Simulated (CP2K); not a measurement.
# C5H6 (2-methyl-1-buten-3-yne) at wB97X/def2-SVP

What is the energy change on altering one bond length of C5H6 (2-methyl-1-buten-3-yne) at wB97X/def2-SVP? 

Program for the calculation: CP2K 2026.2.

**Experimental background.**

NIST CCCBDB quotes, for the gas: dipole moment 0.51 D.

The results are compared with them further down.

**1. The structure to begin with**

C5H6 has 11 atoms, charge 0, and is taken as a singlet. SMILES: `C#CC(=C)C`. The shape is that of a PBE0-D4/def2-TZVP optimisation.

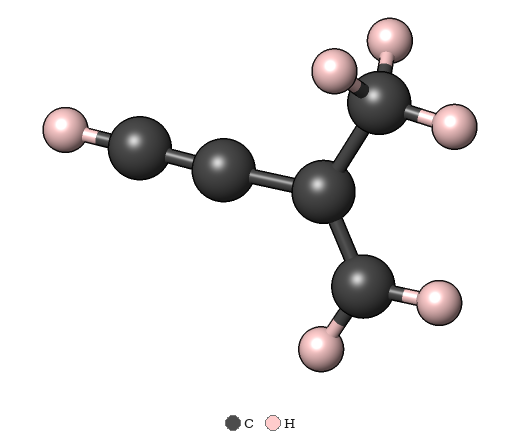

Viewed from a chosen angle; carbon dark grey, hydrogen pink.

**2. A single-point energy at wB97X/def2-SVP**

job.inp reads:

```
&GLOBAL
   PROJECT_NAME job
   RUN_TYPE ENERGY
   PRINT_LEVEL MEDIUM
&END GLOBAL

&FORCE_EVAL
   METHOD QUICKSTEP
   &DFT
      BASIS_SET_FILE_NAME ./def2_svp.basis
      POTENTIAL_FILE_NAME POTENTIAL
      CHARGE 0
      MULTIPLICITY 1
      # Quickstep
      &QS
         METHOD GAPW
         EPS_DEFAULT 1.0E-10
      &END QS
      &MGRID
         CUTOFF 280
         REL_CUTOFF 50
         NGRIDS 4
      &END MGRID
      # isolated system
      &POISSON
         PERIODIC NONE
         POISSON_SOLVER MULTIPOLE
      &END POISSON
      # self-consistent field
      &SCF
         SCF_GUESS ATOMIC
         EPS_SCF 1.0E-07
         MAX_SCF 150
         ADDED_MOS 5
         &DIAGONALIZATION
            ALGORITHM STANDARD
         &END DIAGONALIZATION
         &MIXING
            METHOD DIRECT_P_MIXING
            ALPHA 0.4
         &END MIXING
      &END SCF
      # exchange and correlation
      &XC
         &XC_FUNCTIONAL
            &HYB_GGA_XC_WB97X
            &END HYB_GGA_XC_WB97X
         &END XC_FUNCTIONAL
         # exact exchange
         &HF
            FRACTION 1.0
            &SCREENING
               EPS_SCHWARZ 1.0E-10
               SCREEN_ON_INITIAL_P F
            &END SCREENING
            &INTERACTION_POTENTIAL
               POTENTIAL_TYPE MIX_CL
               SCALE_COULOMB 0.157706
               SCALE_LONGRANGE 0.842294
               OMEGA 0.3
            &END INTERACTION_POTENTIAL
            &MEMORY
               MAX_MEMORY 1050
            &END MEMORY
         &END HF
      &END XC
      &PRINT
         &MOMENTS
            PERIODIC F
            REFERENCE COM
            MAX_MOMENT 1
         &END MOMENTS
         &MO ON
            ENERGIES T
            OCCUPATION_NUMBERS T
            NDIGITS 6
            &EACH
               QS_SCF 0
            &END EACH
            ADD_LAST NUMERIC
         &END MO
         &LOWDIN ON
         &END LOWDIN
         &HIRSHFELD OFF
         &END HIRSHFELD
         &MO_MOLDEN ON
            NDIGITS 8
         &END MO_MOLDEN
      &END PRINT
   &END DFT
   # structure
   &SUBSYS
      # vacuum box
      &CELL
         ABC [angstrom] 10.7 11.7 9.5
         PERIODIC NONE
      &END CELL
      &COORD
         C      3.994300     7.387900     5.549150
         C      4.552700     6.458300     5.028450
         C      5.266400     5.384400     4.420050
         C      4.621000     4.312800     3.954650
         C      6.755900     5.542100     4.342650
         H      3.486500     8.203000     6.007650
         H      5.164500     3.497000     3.492350
         H      3.544100     4.228500     4.024950
         H      7.182000     5.662500     5.342050
         H      7.018100     6.437300     3.773150
         H      7.213500     4.674500     3.866450
      &END COORD
      &KIND C
         BASIS_SET def2-SVP
         POTENTIAL ALL
         LEBEDEV_GRID 194
         RADIAL_GRID 100
      &END KIND
      &KIND H
         BASIS_SET def2-SVP
         POTENTIAL ALL
         LEBEDEV_GRID 194
         RADIAL_GRID 100
      &END KIND
   &END SUBSYS
&END FORCE_EVAL
```

Started as:

```sh
OMP_NUM_THREADS=1 cp2k.psmp job.inp > job.out
```

Standard output (excerpt; [...] marks lines left out):

```text
CP2K| version string:                                       CP2K version 2026.2
[...]
 GLOBAL| Method name                                                        CP2K
[...]
 GLOBAL| Run type                                                         ENERGY
[...]
 DFT| Spin restricted Kohn-Sham (RKS) calculation                            RKS
 DFT| Multiplicity                                                             1
[...]
 DFT| Charge                                                                   0
[...]
 FUNCTIONAL| HYB_GGA_XC_WB97X:
[...]
 QS| Method:                                                                GAPW
[...]
 QS| Density cutoff [a.u.]:                                                140.0
[...]
 QS| Relative density cutoff [a.u.]:                                        25.0
[...]
                             - Atoms:                                         11
[...]
                             - Spherical basis functions:                    100
[...]
 Number of electrons:                                                         36
[...]
     1 P_Mix/Diag. 0.40E+00    3.9     0.52060350      -195.3029188846 -1.95E+02
[...]
    18 DIIS/Diag.  0.66E-07    1.3     0.00000004      -193.8504726031 -2.27E-13
  *** SCF run converged in    18 steps ***
[...]
  Overlap energy of the core charge distribution:               0.00007593153046
  Self energy of the core charge distribution:               -154.02657684847242
  Core Hamiltonian energy:                                    -33.67102284406990
  Hartree energy:                                              63.07685274903314
  Exchange-correlation energy:                                 -6.84594658404063
  Hartree-Fock Exchange energy:                                -9.11936572699071
[...]
                     Mulliken Population Analysis
 #  Atom  Element  Kind  Atomic population                           Net charge
       1     C        1          6.418003                             -0.418003
       2     C        1          5.670040                              0.329960
       3     C        1          6.191944                             -0.191944
       4     C        1          6.015611                             -0.015611
       5     C        1          5.933261                              0.066739
       6     H        2          0.963978                              0.036022
       7     H        2          0.967268                              0.032732
       8     H        2          0.958489                              0.041511
       9     H        2          0.952890                              0.047110
      10     H        2          0.952894                              0.047106
      11     H        2          0.975622                              0.024378
 # Total charge                             36.000000                  0.000000
[...]
  Dipole moment [Debye]
    X=  0.4451147E+00 Y= -0.1414085E+00 Z= -0.1186302E+00  Total=      0.4818678
 ENERGY| Total FORCE_EVAL ( QS ) energy [hartree]           -193.850472603131777
[...]
```

Run time: 27 s. Hardware: 1 thread of Arm Neoverse V1, shared host; peak memory 0.66 GiB.

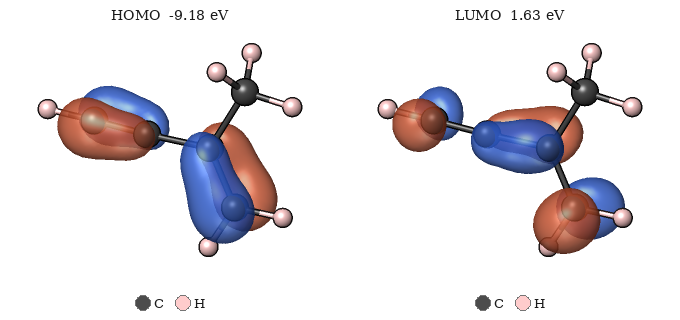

Frontier orbitals of this run, surfaces at ±0.2 Å^-3/2.

**3. The distorted shape, same level**

molecule.xyz reads:

```xyz
11

C     -1.701933     2.302525     1.327786
C     -1.143533     1.372925     0.807086
C     -0.073000    -0.237900    -0.105500
C     -0.718400    -1.309500    -0.570900
C      1.416500    -0.080200    -0.182900
H     -2.209733     3.117625     1.786286
H     -0.174900    -2.125300    -1.033200
H     -1.795300    -1.393800    -0.500600
H      1.842600     0.040200     0.816500
H      1.678700     0.815000    -0.752400
H      1.874100    -0.947800    -0.659100
```

gas.inp reads:

```
&GLOBAL
  PROJECT_NAME gas
  RUN_TYPE ENERGY
  PRINT_LEVEL MEDIUM
&END GLOBAL

&FORCE_EVAL
  METHOD Quickstep
  &DFT
    BASIS_SET_FILE_NAME ./def2_svp.basis
    POTENTIAL_FILE_NAME POTENTIAL
    &QS
      METHOD GAPW
      EPS_DEFAULT 1.0E-10
    &END QS
    &MGRID
      CUTOFF 280
      REL_CUTOFF 50
      NGRIDS 4
    &END MGRID
    &POISSON
      PERIODIC NONE
      POISSON_SOLVER MULTIPOLE
    &END POISSON
    &SCF
      SCF_GUESS ATOMIC
      EPS_SCF 1.0E-07
      MAX_SCF 100
      ADDED_MOS 5
      &DIAGONALIZATION
        ALGORITHM STANDARD
      &END DIAGONALIZATION
      &MIXING
        METHOD DIRECT_P_MIXING
        ALPHA 0.4
      &END MIXING
    &END SCF
    &XC
      &XC_FUNCTIONAL
        &HYB_GGA_XC_WB97X
        &END HYB_GGA_XC_WB97X
      &END XC_FUNCTIONAL
      &HF
        FRACTION 1.0
        &SCREENING
          EPS_SCHWARZ 1.0E-10
        &END SCREENING
        &INTERACTION_POTENTIAL
          POTENTIAL_TYPE MIX_CL
          SCALE_COULOMB 0.157706
          SCALE_LONGRANGE 0.842294
          OMEGA 0.3
        &END INTERACTION_POTENTIAL
        &MEMORY
          MAX_MEMORY 1050
        &END MEMORY
      &END HF
    &END XC
    &PRINT
      &MOMENTS
        PERIODIC F
        REFERENCE COM
        MAX_MOMENT 1
      &END MOMENTS
      &MO ON
        ENERGIES T
        OCCUPATION_NUMBERS T
        NDIGITS 6
        &EACH
          QS_SCF 0
        &END EACH
        ADD_LAST NUMERIC
      &END MO
      &LOWDIN ON
      &END LOWDIN
      &HIRSHFELD OFF
      &END HIRSHFELD
    &END PRINT
  &END DFT
  &SUBSYS
    &CELL
      ABC 11.1 12.2 9.8
      PERIODIC NONE
    &END CELL
    &TOPOLOGY
      COORD_FILE_NAME molecule.xyz
      COORD_FILE_FORMAT XYZ
      &CENTER_COORDINATES
      &END CENTER_COORDINATES
    &END TOPOLOGY
    &KIND C
      BASIS_SET def2-SVP
      POTENTIAL ALL
      LEBEDEV_GRID 194
      RADIAL_GRID 100
    &END KIND
    &KIND H
      BASIS_SET def2-SVP
      POTENTIAL ALL
      LEBEDEV_GRID 194
      RADIAL_GRID 100
    &END KIND
  &END SUBSYS
&END FORCE_EVAL
```

Started as:

```sh
OMP_NUM_THREADS=1 cp2k.psmp -i gas.inp -o gas.out
```

Standard output (excerpt; [...] marks lines left out):

```text
CP2K| version string:                                       CP2K version 2026.2
[...]
 GLOBAL| Method name                                                        CP2K
[...]
 GLOBAL| Run type                                                         ENERGY
[...]
 DFT| Spin restricted Kohn-Sham (RKS) calculation                            RKS
 DFT| Multiplicity                                                             1
[...]
 DFT| Charge                                                                   0
[...]
 FUNCTIONAL| HYB_GGA_XC_WB97X:
[...]
 QS| Method:                                                                GAPW
[...]
 QS| Density cutoff [a.u.]:                                                140.0
[...]
 QS| Relative density cutoff [a.u.]:                                        25.0
[...]
                             - Atoms:                                         11
[...]
                             - Spherical basis functions:                    100
[...]
 Number of electrons:                                                         36
[...]
     1 P_Mix/Diag. 0.40E+00    3.8     0.51219472      -194.6897945638 -1.95E+02
[...]
    19 DIIS/Diag.  0.10E-06    1.4     0.00000003      -193.7340956884 -1.71E-13
  *** SCF run converged in    19 steps ***
[...]
  Overlap energy of the core charge distribution:               0.00007530081116
  Self energy of the core charge distribution:               -154.02657684847242
  Core Hamiltonian energy:                                    -34.19788406565533
  Hartree energy:                                              63.60827727050911
  Exchange-correlation energy:                                 -6.69068269662803
  Hartree-Fock Exchange energy:                                -9.07030953942049
[...]
  Dipole moment [Debye]
    X=  0.1356399E+01 Y= -0.1415239E+01 Z= -0.8492065E+00  Total=      2.1363217
 ENERGY| Total FORCE_EVAL ( QS ) energy [hartree]           -193.734095688443773
[...]
```

Run time: 31 s. Hardware: 1 thread of Arm Neoverse V1, shared host; peak memory 0.74 GiB.

**4. Summary of results**

Level: wB97X/def2-SVP.

| quantity | value |
| --- | --- |
| first shape: total energy | -193.85047 Eh |
| first shape: dipole moment | 0.48 D |
| first shape: HOMO energy | -9.18 eV |
| first shape: LUMO energy | 1.63 eV |
| first shape: HOMO–LUMO gap | 10.81 eV |
| distorted shape: total energy | -193.73410 Eh |
| distorted shape: dipole moment | 2.14 D |
| distorted shape: HOMO energy | -9.99 eV |
| distorted shape: LUMO energy | 1.04 eV |
| distorted shape: HOMO–LUMO gap | 11.03 eV |
| energy change with the C2–C3 bond stretched from 1.426 to 2.139 Å | 3.167 eV |

With the C2–C3 bond stretched from 1.426 to 2.139 Å the energy rises by 3.17 eV (73 kcal/mol). The first shape isn't relaxed at this level, so the change isn't measured from a minimum. Experiment gives 0.51 D for the dipole moment (NIST CCCBDB), so the computed value is 0.03 D (6 %) too low.
